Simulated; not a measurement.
Geometry relaxation of NiI₂ (part 1 of 3)

The run: geometry relaxation of NiI₂ (R-3m, 3 atoms in the cell). Method and program: DFT PBE+U+D3(BJ), scalar-relativistic, plane waves, PAW, Ueff = 6.2 eV on Ni d, spin-polarised.

The structure derives from an entry of the Crystallography Open Database. Figures and captions count atoms from 1; the log counts them from 0 in places.

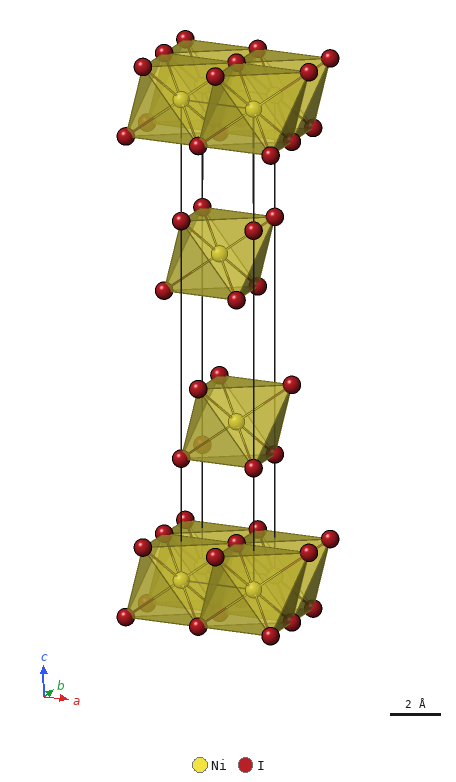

**Figure 1.** The starting structure (polyhedral view of the cell 3 times as large as that of the calculation, set on its symmetry axes, seen slightly off an axis; polyhedra are completed across the faces of the cell).

**Input**
```yaml
crystal:
  lattice:
    - [1.9910905575, 1.1495566693, 6.5672153505]
    - [-1.9910905575, 1.1495566693, 6.5672153505]
    - [0.0, -2.2991133387, 6.5672153505]
  atoms:
    - { symbol: Ni, position: [0.0, 0.0, 0.0], spin: 1.68 }
    - { symbol: I, position: [0.2529411357, 0.2529411357, 0.2529411357] }
    - { symbol: I, position: [0.7470588643, 0.7470588643, 0.7470588643] }
basis:
  ecutwfc: 420
  ecutrho_ratio: 4
kpoints:
  mp_grid: { grid: [8, 8, 8] }
hamiltonian:
  xc: pbe
  hubbard:
    sites:
      - { species: Ni, l: d, u_eff: 6.2, starting_ns: start.occupation_matrices }
    ns_hold: { iters: 6 }
  dispersion: d3bj
scf:
  occupations: { method: gaussian, width: 0.05 }
  lower_state_search: "off"
output:
  forces: true
  stress: true
  eigenvalues: true
  populations: true
magnetization:
  spin_polarized: true
relax:
  f_tol: 0.04
  max_steps: 40
  cell: { stress_tol: 0.4, fix: [volume] }
```

Run on 8 threads of Arm Neoverse V2, 24 GiB of memory available, shared host.

Run as:
```bash
dft run input.yaml --threads 8 --pin off --max-ram 22528MiB --backend cpu --events-out ev --progress --plain --runs-dir out
```

**Output**
```
basis.fft_grid_basis auto: the FFT boxes are laid along the combinations [[1, 0, -1], [0, 1, -1], [0, 0, 1]] of the cell's own vectors, 3.982, 3.982 and 6.958 Å long. The dense box has 27×27×48 points. Along the cell's own vectors, as sized, it would have 48×48×48, 3.16 times as many. Of the 12 symmetry operations that the crystal satisfies within crystal.symmetry.tolerance (time reversal apart; of a slab, those that keep its plane) the dense box along the cell's own vectors carries 12, and the one as laid loses 8 of those. basis.fft_grid_basis: typed keeps the cell's own vectors: state it where this run's energies or levels are differenced outside the engine with another run's, or held beside a run that keeps those vectors.
Ni: projections on atomic orbitals take those of the free atom [Ne] 3s2 3p6 3d8 4s2, of charge +0.00 (hamiltonian.pseudopotentials.projection_atoms); the dataset's partial waves leave at most 1.6e-6 of an orbital's norm unspanned inside its sphere
I: projections on atomic orbitals take those of the free atom [Kr] 4d10 5s2 5p5, of charge +0.00 (hamiltonian.pseudopotentials.projection_atoms); the dataset's partial waves leave at most 9.4e-6 of an orbital's norm unspanned inside its sphere
hamiltonian.hubbard.sites[].starting_ns: atoms 0 take their starting occupation matrices from start.occupation_matrices, whose run converged (SHA-256 )
Engine: dft, aarch64-unknown-linux-gnu
Pseudopotentials: kind: paw
Pseudopotential: Ni, paw, valence charge 18, recommended cutoff 420 eV (normal), Ni.paw
Pseudopotential: I, paw, valence charge 17, recommended cutoff 420 eV (normal), I.paw
Functional definition: PBE
  parameter kappa = 0.804
  parameter beta = 0.06672455060314922
  exchange = pbe_x(kappa = kappa, mu = beta*pi^2/3)
  correlation = pbe_c(beta = beta)
Crystal: 3 atoms, lattice volume = 90.189 Å³
Basis set: ecut = 420 eV, 1779 PW (Γ), FFT grids on a1−a3, a2−a3, a3, exchange–correlation on 54×54×96 points (8 copies of the dense FFT grid, shifted against one another)
Bands: 33, of which v1, the nominal top of the filled ones, is band 26 counted from 1 (25 counted from 0)
Symmetry: 12 space group operations
Space group: R-3m (ITA 166), of the structure as read, at distance tolerance 4.5e-5 Å
Magnetic group: BNS 166.97 (UNI 1327), of the structure as read, at distance tolerance 4.5e-5 Å
k-points: 65 of 512
Non-local potential: Ni, projectors of the file, l = 0: 3, l = 1: 2, l = 2: 3, l = 3: 1
Non-local potential: I, projectors of the file, l = 0: 2, l = 1: 2, l = 2: 2, l = 3: 2
PAW form: soft (Blöchl's): semilocal exchange-correlation on the pseudo side does not see the compensation charge
PAW one-centre angular grid: Ni, 590 points (default); XC on 64 Gauss nodes
PAW one-centre angular grid: I, 590 points (default); XC on 64 Gauss nodes
Initial density: superposition of atomic densities (chi_scale 0.1, normalization cell, long waves kept (reshape's long-wave potential 0.10 eV rms))
Starting moments: Σ|m| = 1.68 μB on 1 of 3 sites
Initial wavefunctions: pseudopotential atomic-orbital guess
Functional: x = pbe(κ = 0.804, μ = 0.2195149727645171), c = pbe(β = 0.06672455060314922)
SCF iter   1: F=—  HF=-20870.338445 eV  |F-HF|=—  |Δ(HF+E_count)|=         —  Δρ=1.78e-1 (↑3.83e-2 ↓1.78e-1)  dr2=4.54e1  dr2_m=4.24e0  M=0.494 μB ∫|m|=0.509 μB  β_m=0.30  ethr=3.10e-3  ⟨swp⟩=7.8  Hψ=19563  notcnv=0  defer=6
preconditioner: auto → Kerker (q_TF=auto, 2.489 Å⁻¹)  [metal: Δε(μ)=0.003 eV  Ē_g=11.874 eV  σ=0.050 eV  W_gap=0.03  n_scr=28 (ndim 8)  ℏωp=19.2 eV  f_vac=0.075  D(μ)=3.69/eV (n_scr^D=28)]
spin=Collinear: Kerker preconditioning applied to the charge; magnetization (m = ρ↑ − ρ↓) channel mixes plain (no charge-response kernel on spin).
SCF iter   2: F=—  HF=-20865.904364 eV  |F-HF|=—  |Δ(HF+E_count)|=    4.43e0  Δρ=6.75e-2 (↑2.02e-2 ↓6.75e-2)  dr2=2.44e0  dr2_m=7.01e-1  M=2.000 μB ∫|m|=2.005 μB  β_m=1.00  ethr=3.10e-3  ⟨swp⟩=3.6  Hψ=11325  notcnv=0  defer=191
preconditioner: auto → Resta (q_TF=auto, 2.489 Å⁻¹)  ε∞=4.3  [insulator: Δε(μ)=1.016 eV  Ē_g=10.572 eV  σ=0.050 eV  W_gap=1.00  n_scr=28 (ndim 8)  ℏωp=19.2 eV  f_vac=0.063  D(μ)=0.00/eV (n_scr^D=0)  ε∞_Penn≈4.3]
spin=Collinear: Resta preconditioning applied to the charge; magnetization (m = ρ↑ − ρ↓) channel mixes plain (no charge-response kernel on spin).
SCF iter   3: F=—  HF=-20865.040944 eV  |F-HF|=—  |Δ(HF+E_count)|=   8.63e-1  Δρ=1.78e-2 (↑1.78e-2 ↓1.53e-2)  dr2=6.29e-1  dr2_m=1.06e-2  M=2.000 μB ∫|m|=2.029 μB  β_m=0.30  ethr=3.10e-3  ⟨swp⟩=2.5  Hψ=9017  notcnv=0  defer=230
SCF iter   4: F=—  HF=-20865.137588 eV  |F-HF|=—  |Δ(HF+E_count)|=   9.66e-2  Δρ=7.09e-3 (↑7.09e-3 ↓6.92e-3)  dr2=1.15e-1  dr2_m=8.62e-4  M=2.000 μB ∫|m|=2.032 μB  β_m=1.00  ethr=1.21e-3  ⟨swp⟩=3.0  Hψ=9721  notcnv=0  defer=238
SCF iter   5: F=—  HF=-20865.290337 eV  |F-HF|=—  |Δ(HF+E_count)|=   1.53e-1  Δρ=1.78e-2 (↑2.25e-3 ↓1.78e-2)  dr2=3.17e-1  dr2_m=5.28e-2  M=2.000 μB ∫|m|=2.049 μB  β_m=1.00  ethr=2.21e-4  ⟨swp⟩=3.1  Hψ=8887  notcnv=0  defer=239
SCF iter   6: F=—  HF=-20865.282700 eV  |F-HF|=—  |Δ(HF+E_count)|=   7.64e-3  Δρ=5.84e-3 (↑5.84e-3 ↓4.24e-3)  dr2=8.49e-2  dr2_m=5.53e-4  M=2.000 μB ∫|m|=2.043 μB  β_m=0.30  ethr=2.21e-4  ⟨swp⟩=2.6  Hψ=6890  notcnv=0  defer=237
SCF iter   7: F=—  HF=-20865.322911 eV  |F-HF|=—  |Δ(HF+E_count)|=   4.02e-2  Δρ=2.50e-3 (↑2.50e-3 ↓1.75e-3)  dr2=1.84e-3  dr2_m=3.50e-3  M=2.000 μB ∫|m|=2.042 μB  β_m=0.30  ethr=1.63e-4  ⟨swp⟩=2.1  Hψ=6132  notcnv=0  defer=236
Mixer restart at iter 7: flushing history
spin-set hold released at iteration 7 (site moments contracting): the magnetisation degrees of freedom join the quasi-Newton model from the next iteration; the mixer history was flushed
SCF iter   8: F=—  HF=-20865.348102 eV  |F-HF|=—  |Δ(HF+E_count)|=         —  Δρ=1.47e-3 (↑1.47e-3 ↓1.37e-3)  dr2=7.06e-4  dr2_m=1.50e-3  M=2.000 μB ∫|m|=2.043 μB  β_m=0.30  ethr=3.53e-6  ⟨swp⟩=2.0  Hψ=8258  notcnv=0  defer=233
SCF iter   9: F=—  HF=-20865.360943 eV  |F-HF|=—  |Δ(HF+E_count)|=   1.28e-2  Δρ=9.41e-4 (↑9.41e-4 ↓7.39e-4)  dr2=5.69e-4  dr2_m=4.80e-4  M=2.000 μB ∫|m|=2.044 μB  β_m=0.65  ethr=1.36e-6  ⟨swp⟩=2.0  Hψ=7185  notcnv=0  defer=233
SCF iter  10: F=—  HF=-20865.374497 eV  |F-HF|=—  |Δ(HF+E_count)|=   1.36e-2  Δρ=5.13e-4 (↑5.13e-4 ↓1.48e-4)  dr2=1.47e-4  dr2_m=4.32e-5  M=2.000 μB ∫|m|=2.046 μB  β_m=0.70  ethr=1.09e-6  ⟨swp⟩=2.5  Hψ=7677  notcnv=0  defer=233
SCF iter  11: F=—  HF=-20865.374603 eV  |F-HF|=—  |Δ(HF+E_count)|=   1.06e-4  Δρ=7.76e-4 (↑1.14e-4 ↓7.76e-4)  dr2=5.99e-4  dr2_m=9.45e-5  M=2.000 μB ∫|m|=2.046 μB  β_m=0.59  ethr=2.82e-7  ⟨swp⟩=2.0  Hψ=7736  notcnv=0  defer=233  recentre
SCF iter  12: F=—  HF=-20865.374536 eV  |F-HF|=—  |Δ(HF+E_count)|=   6.72e-5  Δρ=3.99e-5 (↑3.31e-5 ↓3.99e-5)  dr2=3.21e-6  dr2_m=5.53e-7  M=2.000 μB ∫|m|=2.046 μB  β_m=0.70  ethr=2.82e-7  ⟨swp⟩=2.0  Hψ=7370  notcnv=0  defer=233
SCF iter  13: F=—  HF=-20865.374539 eV  |F-HF|=—  |Δ(HF+E_count)|=   3.41e-6  Δρ=2.56e-5 (↑1.10e-5 ↓2.56e-5)  dr2=9.18e-7  dr2_m=1.45e-7  M=2.000 μB ∫|m|=2.046 μB  β_m=0.85  ethr=6.17e-9  ⟨swp⟩=2.0  Hψ=5477  notcnv=0  defer=233
SCF iter  14: F=—  HF=-20865.374541 eV  |F-HF|=—  |Δ(HF+E_count)|=   1.89e-6  Δρ=2.02e-5 (↑6.86e-6 ↓2.02e-5)  dr2=5.01e-7  dr2_m=4.97e-8  M=2.000 μB ∫|m|=2.046 μB  β_m=0.93  ethr=1.77e-9  ⟨swp⟩=2.0  Hψ=5403  notcnv=0  defer=233
SCF iter  15: F=-20865.374541 eV  HF=-20865.374541 eV  |F-HF|=2.29e-8  |Δ(HF+E_count)|=   2.72e-7  Δρ=7.93e-6 (↑1.33e-6 ↓7.93e-6)  dr2=5.42e-8  dr2_m=1.19e-8  M=2.000 μB ∫|m|=2.046 μB  ethr=1.92e-10  ⟨swp⟩=11.2  Hψ=25352  notcnv=0
SCF 1 converged in 15 iterations: F = -20865.374541 eV  dr2 = 5.42e-8
  greatest PAW one-centre occupation: 1.002 electrons in one spin orbital (limit 2), on the Ni atom at site 0 (counted from 0), in its partial waves of l = 1
relax step   1: F+E_penalty+E_count = -20865.37454125 eV  Δ(F+E_penalty+E_count) = +0.000e0 eV  max|allowed force component| = 2.137e-1 eV/Å  Δτ_max = 0.0000 Å  P = -0.950 GPa  Ω = 90.189 Å³  fix = [volume]  reactions: volume -0.950 GPa  (15 SCF iters, dr2 threshold 1.00e-7 eV, accepted)
Basis set: ecut = 420 eV, 1775 PW (Γ), FFT grids on a1−a3, a2−a3, a3, exchange–correlation on 54×54×96 points (8 copies of the dense FFT grid, shifted against one another)
Initial density: handed on by an earlier stage of this run
Starting moments: Σ|m| = 1.68 μB on 1 of 3 sites; this step starts from the density that it was given
Initial wavefunctions: those handed on with the density
iter 1 solved again at ethr=2.96e-5 eV; its pass at ethr=3.10e-3 eV (dr2=1.54e-2 eV) is discarded
SCF iter   1: F=—  HF=-20865.374374 eV  |F-HF|=—  |Δ(HF+E_count)|=         —  Δρ=2.90e-3 (↑1.92e-3 ↓2.90e-3)  dr2=1.50e-2  dr2_m=1.21e-3  M=2.000 μB ∫|m|=2.046 μB  β_m=0.30  ethr=2.96e-5  ⟨swp⟩=2.1  Hψ=24374  notcnv=0
preconditioner: auto → Resta (q_TF=auto, 2.489 Å⁻¹)  ε∞=4.0  [insulator: Δε(μ)=1.328 eV  Ē_g=11.040 eV  σ=0.050 eV  W_gap=1.00  n_scr=28 (ndim 8)  ℏωp=19.2 eV  f_vac=0.130  D(μ)=0.00/eV (n_scr^D=0)  ε∞_Penn≈4.0]
spin=Collinear: Resta preconditioning applied to the charge; magnetization (m = ρ↑ − ρ↓) channel mixes plain (no charge-response kernel on spin).
SCF iter   2: F=—  HF=-20865.371818 eV  |F-HF|=—  |Δ(HF+E_count)|=   2.56e-3  Δρ=1.66e-3 (↑1.34e-3 ↓1.66e-3)  dr2=5.72e-3  dr2_m=3.29e-4  M=2.000 μB ∫|m|=2.046 μB  β_m=0.48  ethr=2.88e-5  ⟨swp⟩=1.7  Hψ=4915  notcnv=0
SCF iter   3: F=—  HF=-20865.370947 eV  |F-HF|=—  |Δ(HF+E_count)|=   8.71e-4  Δρ=1.37e-3 (↑4.35e-4 ↓1.37e-3)  dr2=2.65e-3  dr2_m=2.33e-4  M=2.000 μB ∫|m|=2.047 μB  β_m=0.42  ethr=1.10e-5  ⟨swp⟩=2.1  Hψ=6882  notcnv=0
SCF iter   4: F=—  HF=-20865.370627 eV  |F-HF|=—  |Δ(HF+E_count)|=   3.20e-4  Δρ=3.65e-4 (↑2.66e-4 ↓3.65e-4)  dr2=2.21e-4  dr2_m=6.26e-6  M=2.000 μB ∫|m|=2.048 μB  β_m=0.65  ethr=5.09e-6  ⟨swp⟩=2.0  Hψ=5335  notcnv=0
SCF iter   5: F=—  HF=-20865.370669 eV  |F-HF|=—  |Δ(HF+E_count)|=   4.16e-5  Δρ=1.55e-4 (↑5.29e-5 ↓1.55e-4)  dr2=3.39e-5  dr2_m=3.35e-6  M=2.000 μB ∫|m|=2.048 μB  β_m=0.82  ethr=4.25e-7  ⟨swp⟩=2.0  Hψ=5860  notcnv=0
SCF iter   6: F=—  HF=-20865.370673 eV  |F-HF|=—  |Δ(HF+E_count)|=   4.47e-6  Δρ=2.00e-5 (↑1.58e-5 ↓2.00e-5)  dr2=1.18e-6  dr2_m=1.07e-8  M=2.000 μB ∫|m|=2.048 μB  β_m=0.91  ethr=6.51e-8  ⟨swp⟩=2.0  Hψ=4924  notcnv=0
SCF iter   7: F=—  HF=-20865.370675 eV  |F-HF|=—  |Δ(HF+E_count)|=   1.22e-6  Δρ=1.82e-5 (↑1.07e-5 ↓1.82e-5)  dr2=5.14e-7  dr2_m=1.53e-8  M=2.000 μB ∫|m|=2.048 μB  β_m=0.91  ethr=5.77e-10  ⟨swp⟩=6.5  Hψ=19478  notcnv=0
Mixer restart at iter 7: flushing history
SCF iter   8: F=—  HF=-20865.370682 eV  |F-HF|=—  |Δ(HF+E_count)|=         —  Δρ=2.46e-5 (↑1.10e-5 ↓2.46e-5)  dr2=7.92e-7  dr2_m=4.68e-8  M=2.000 μB ∫|m|=2.048 μB  β_m=0.91  ethr=9.89e-10  ⟨swp⟩=1.0  Hψ=4290  notcnv=0
SCF iter   9: F=—  HF=-20865.371750 eV  |F-HF|=—  |Δ(HF+E_count)|=   1.07e-3  Δρ=1.16e-3 (↑2.84e-5 ↓1.16e-3)  dr2=1.27e-3  dr2_m=2.89e-4  M=2.000 μB ∫|m|=2.048 μB  β_m=0.46  ethr=9.89e-10  ⟨swp⟩=2.6  Hψ=8186  notcnv=0  recentre
SCF iter  10: F=—  HF=-20865.371294 eV  |F-HF|=—  |Δ(HF+E_count)|=   4.56e-4  Δρ=3.99e-4 (↑7.10e-5 ↓3.99e-4)  dr2=1.34e-4  dr2_m=4.39e-5  M=2.000 μB ∫|m|=2.048 μB  β_m=0.45  ethr=9.89e-10  ⟨swp⟩=3.0  Hψ=8919  notcnv=0
SCF iter  11: F=—  HF=-20865.371648 eV  |F-HF|=—  |Δ(HF+E_count)|=   3.53e-4  Δρ=4.65e-4 (↑1.15e-4 ↓4.65e-4)  dr2=2.41e-4  dr2_m=2.70e-5  M=2.000 μB ∫|m|=2.049 μB  β_m=0.67  ethr=9.89e-10  ⟨swp⟩=3.1  Hψ=10136  notcnv=0
SCF iter  12: F=—  HF=-20865.371822 eV  |F-HF|=—  |Δ(HF+E_count)|=   1.74e-4  Δρ=9.21e-5 (↑4.25e-5 ↓9.21e-5)  dr2=6.70e-6  dr2_m=1.08e-6  M=2.000 μB ∫|m|=2.049 μB  β_m=0.83  ethr=9.89e-10  ⟨swp⟩=4.0  Hψ=12197  notcnv=0
SCF iter  13: F=—  HF=-20865.371825 eV  |F-HF|=—  |Δ(HF+E_count)|=   3.57e-6  Δρ=6.54e-5 (↑1.53e-5 ↓6.54e-5)  dr2=2.69e-6  dr2_m=6.85e-7  M=2.000 μB ∫|m|=2.049 μB  β_m=0.92  ethr=9.89e-10  ⟨swp⟩=2.0  Hψ=7670  notcnv=0
SCF iter  14: F=—  HF=-20865.371828 eV  |F-HF|=—  |Δ(HF+E_count)|=   3.21e-6  Δρ=2.18e-5 (↑9.81e-6 ↓2.18e-5)  dr2=4.09e-7  dr2_m=5.66e-8  M=2.000 μB ∫|m|=2.049 μB  β_m=0.96  ethr=9.89e-10  ⟨swp⟩=2.1  Hψ=7685  notcnv=0
SCF iter  15: F=-20865.371829 eV  HF=-20865.371829 eV  |F-HF|=9.15e-9  |Δ(HF+E_count)|=   3.27e-7  Δρ=4.52e-6 (↑2.23e-6 ↓4.52e-6)  dr2=1.80e-8  dr2_m=3.99e-9  M=2.000 μB ∫|m|=2.049 μB  ethr=5.77e-10  ⟨swp⟩=5.5  Hψ=18026  notcnv=0
SCF 2 converged in 15 iterations: F = -20865.371829 eV  dr2 = 1.80e-8
relax step   2: F+E_penalty+E_count = -20865.37182868 eV  Δ(F+E_penalty+E_count) = +2.713e-3 eV  max|allowed force component| = 2.898e-1 eV/Å  Δτ_max = 0.0755 Å  P = +0.497 GPa  Ω = 90.189 Å³  energy of the carried Pulay correction = -1.126e-17 eV  fix = [volume]  (15 SCF iters, dr2 threshold 3.00e-7 eV, rejected (line search))
iter 1 solved again at ethr=8.01e-6 eV; its pass at ethr=3.10e-3 eV (dr2=4.16e-3 eV) is discarded
```

Timing: the PBE+U+D3(BJ) fixed-volume relaxation behind this (3 atoms in its input) took 17 s on 8 threads of Arm Neoverse V2. The machine was shared, and the program was a development build.
